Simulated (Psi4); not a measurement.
# HF (hydrogen fluoride) at M06-2X/cc-pVTZ

Aim: the vertical singlet–triplet gap of HF (hydrogen fluoride) at M06-2X/cc-pVTZ, from 2 runs. Input form: a Python script.

Program for the calculation: Psi4 1.11.

1 further run of the same task is left out (set aside as unsound or not needed).

**What was measured.**

From NIST CCCBDB, for the gas: dipole moment 1.82 D.

The runs below are set against these values where they give the same quantity.

### 1 The molecule

HF: 2 atoms, total charge 0, spin state singlet. SMILES: `F`. The coordinates come from a PBE0-D4/def2-TZVP relaxation.

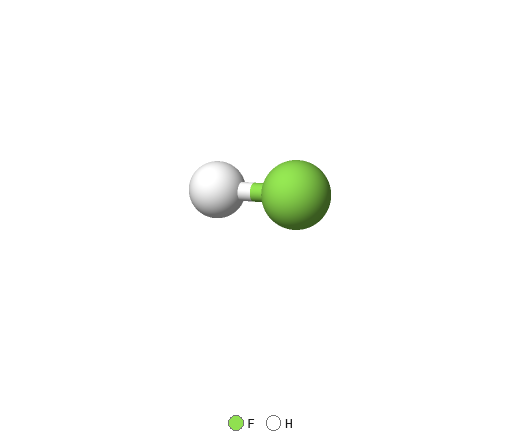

Viewed from a chosen angle; fluorine green, hydrogen white.

### 2 Energy and gradient at M06-2X/cc-pVTZ

fh.xyz

```xyz
2
FH
F     -0.390000     0.144600    -0.196400
H      0.390000    -0.144600     0.196400
```

fh.py

```python
import psi4

psi4.set_memory('1600 MB')
psi4.set_num_threads(1)
psi4.core.set_output_file('psi4.out', False)

with open('fh.xyz') as f:
    atoms = ''.join(f.readlines()[2:])
m = psi4.geometry('0 1\n' + atoms + 'symmetry c1\nno_reorient\nno_com')

psi4.set_options({
    'puream': True,
    'e_convergence': 1e-09,
    'd_convergence': 1e-08,
    'scf_type': 'pk',
    'dft_radial_points': 99,
    'dft_spherical_points': 590,
})

e_tot, wfn = psi4.gradient('m06-2x/cc-pVTZ', molecule=m, return_wfn=True)
psi4.oeprop(wfn, 'QUADRUPOLE', 'LOWDIN_CHARGES', 'DIPOLE', title='M06-2X')
print('gradient / Eh bohr^-1')
print(e_tot.np.round(6))
print(f'energy = {wfn.energy():.10f} Eh')
```

Launch:

```
python fh.py
```

psi4.out:

```text
[...]
  Running in c1 symmetry.
[...]
  Nuclear repulsion =    5.176952311050555
[...]
  Multiplicity = 1
[...]
  Nalpha       = 5
  Nbeta        = 5
[...]
    Number of basis functions: 44
[...]
   @RKS iter   1:  -100.40572269207915   -2.73379e-01   8.37199e-03 ADIIS/DIIS
[...]
   @RKS iter   8:  -100.44839239004031   -6.67910e-12   4.27845e-09 DIIS
[...]
    Orbital Energies [Eh]
    ---------------------
    Doubly Occupied:
       1A    -25.222853     2A     -1.336267     3A     -0.632064
       4A     -0.507860     5A     -0.507860
[...]
  @RKS Final Energy:  -100.44839239004031
   => Energetics <=
    Nuclear Repulsion Energy =              5.1769523110505551
    One-Electron Energy =                -150.5480818587873841
    Two-Electron Energy =                  50.1068671896455911
    DFT Exchange-Correlation Energy =      -5.1841300319490671
    Empirical Dispersion Energy =           0.0000000000000000
    VV10 Nonlocal Energy =                  0.0000000000000000
    Total Energy =                       -100.4483923900403255
[...]
  -Total Gradient:
     Atom            X                  Y                   Z
    ------   -----------------  -----------------  -----------------
       1       -0.001475123310     0.000546930335    -0.000742856970
       2        0.001469015751    -0.000544665840     0.000739781265
[...]
 Multipole Moments:
 ------------------------------------------------------------------------------------
     Multipole            Electronic (a.u.)      Nuclear  (a.u.)        Total (a.u.)
 ------------------------------------------------------------------------------------
 L = 1.  Multiply by 2.5417464519 to convert [e a0] to [Debye]
 Dipole X            :          6.5219006           -5.8959455            0.6259551
 Dipole Y            :         -2.4181201            2.1860352           -0.2320849
 Dipole Z            :          3.2843623           -2.9691377            0.3152246
 Magnitude           :                                                    0.7382749
 L = 2.  Multiply by 1.3450342976 to convert [e a0^2] to [Debye ang]
 Quadrupole XX       :         -9.2544663            5.4315896           -3.8228767
 Quadrupole XY       :          1.8818094           -2.0138663           -0.1320569
[...]
```

The script printed:

```text
gradient / Eh bohr^-1
[[-0.001475  0.000547 -0.000743]
 [ 0.001469 -0.000545  0.00074 ]]
energy = -100.4483923900 Eh
```

Run time: 4.8 s. Hardware: 1 thread of Intel Xeon 6975P-C (Granite Rapids), shared host; peak memory 0.59 GiB.

### 3 The triplet: a single-point energy at UM06-2X/cc-pVTZ

fh.xyz is that of step 2.

job.py

```python
import psi4

psi4.set_memory('1600 MB')
psi4.set_num_threads(1)
psi4.set_output_file('run.log', False)

with open('fh.xyz') as f:
    atoms = ''.join(f.readlines()[2:])
molecule = psi4.geometry('0 3\n' + atoms + 'symmetry c1\nno_reorient\nno_com')

psi4.set_options({
    'reference': 'uks',
    'puream': True,
    'e_convergence': 1e-09,
    'd_convergence': 1e-08,
    'scf_type': 'pk',
    'dft_radial_points': 99,
    'dft_spherical_points': 590,
    'maxiter': 100,
})

e_tot, wfn = psi4.energy("m06-2x/cc-pVTZ", molecule=molecule, return_wfn=True)
psi4.oeprop(wfn, "QUADRUPOLE", "WIBERG_LOWDIN_INDICES", "MULLIKEN_CHARGES")
print(f'm06-2x/cc-pVTZ energy: {e_tot:.10f} Eh')
for k, v in sorted(psi4.core.scalar_variables().items()):
    print(f'{k:45s} {v:18.10f}')
```

Launch:

```
python job.py
```

run.log (excerpt; [...] marks lines left out):

```text
[...]
  Running in c1 symmetry.
[...]
  Nuclear repulsion =    5.176952311050555
[...]
  Multiplicity = 3
[...]
  Nalpha       = 6
  Nbeta        = 4
[...]
    Number of basis functions: 44
[...]
   @UKS iter   1:  -100.05058855359252    8.17552e-02   4.88927e-03 DIIS/ADIIS
[...]
   @UKS iter  44:  -100.06631277924346   -4.54747e-13   1.84989e-09 DIIS
[...]
   @S^2 Observed:                2.001676114E+00
[...]
  @UKS Final Energy:  -100.06631277924346
   => Energetics <=
    Nuclear Repulsion Energy =              5.1769523110505551
    One-Electron Energy =                -148.0302421334420444
    Two-Electron Energy =                  47.8664597985519720
    DFT Exchange-Correlation Energy =      -5.0794827554039479
    Empirical Dispersion Energy =           0.0000000000000000
    VV10 Nonlocal Energy =                  0.0000000000000000
    Total Energy =                       -100.0663127792434750
[...]
 Multipole Moments:
 ------------------------------------------------------------------------------------
     Multipole            Electronic (a.u.)      Nuclear  (a.u.)        Total (a.u.)
 ------------------------------------------------------------------------------------
 L = 1.  Multiply by 2.5417464519 to convert [e a0] to [Debye]
 Dipole X            :          5.1239036           -5.8959455           -0.7720419
 Dipole Y            :         -1.8997858            2.1860352            0.2862494
 Dipole Z            :          2.5803453           -2.9691377           -0.3887924
 Magnitude           :                                                    0.9105750
 L = 2.  Multiply by 1.3450342976 to convert [e a0^2] to [Debye ang]
 Quadrupole XX       :        -11.4078592            5.4315896           -5.9762696
 Quadrupole XY       :          2.2406241           -2.0138663            0.2267578
[...]
  Mulliken Charges: (a.u.)
   Center  Symbol    Alpha    Beta     Spin     Total
       1     F     4.70695  3.79248  0.91448  0.50057
       2     H     1.29305  0.20752  1.08552 -0.50057
   Total alpha =  6.00000, Total beta =  4.00000, Total charge =  0.00000
  Wiberg Bond Indices using Orthogonal Lowdin Orbitals:
  Total Bond Index:
  Irrep: 1 Size: 2 x 2
                 1                   2
[...]
```

On the terminal:

```text
m06-2x/cc-pVTZ energy: -100.0663127792 Eh
CURRENT ENERGY                                   -100.0663127792
CURRENT REFERENCE ENERGY                         -100.0663127792
DD SOLVATION ENERGY                                 0.0000000000
DFT FUNCTIONAL TOTAL ENERGY                      -100.0663127792
DFT TOTAL ENERGY                                 -100.0663127792
DFT VV10 ENERGY                                     0.0000000000
DFT XC ENERGY                                      -5.0794827554
GRID ELECTRONS ALPHA                                6.0000000018
GRID ELECTRONS BETA                                 4.0000000020
GRID ELECTRONS TOTAL                               10.0000000038
NUCLEAR REPULSION ENERGY                            5.1769523111
ONE-ELECTRON ENERGY                              -148.0302421334
PCM POLARIZATION ENERGY                             0.0000000000
PE ENERGY                                           0.0000000000
SCF ITERATION ENERGY                             -100.0663127792
SCF ITERATIONS                                     44.0000000000
SCF TOTAL ENERGY                                 -100.0663127792
TWO-ELECTRON ENERGY                                47.8664597986
XC GRID RADIAL POINTS                              99.0000000000
XC GRID SPHERICAL POINTS                          590.0000000000
XC GRID TOTAL POINTS                           114115.0000000000
```

Wall time 18 s (1 thread of Intel Xeon 6975P-C (Granite Rapids), shared host); peak memory 0.59 GiB.

### 4 What came out

Level: M06-2X/cc-pVTZ.

| quantity | value |
| --- | --- |
| singlet: total energy | -100.44839 Eh |
| singlet: dipole moment | 1.88 D |
| singlet: HOMO energy | -13.82 eV |
| singlet: LUMO energy | 1.63 eV |
| singlet: HOMO–LUMO gap | 15.45 eV |
| singlet: largest force on an atom | 0.089 eV/Å |
| triplet: total energy | -100.06631 Eh |
| triplet: dipole moment | 2.31 D |
| triplet: HOMO energy (highest over α and β) | -3.85 eV |
| triplet: ⟨S²⟩ | 2.002 |
| vertical energy of the triplet above the singlet | 10.397 eV |

In words: At this shape the triplet lies 10.40 eV (1003 kJ/mol) above the singlet. At M06-2X/cc-pVTZ: Experiment gives 1.82 D for the dipole moment (NIST CCCBDB), so the computed value is 0.06 D (3 %) too high.
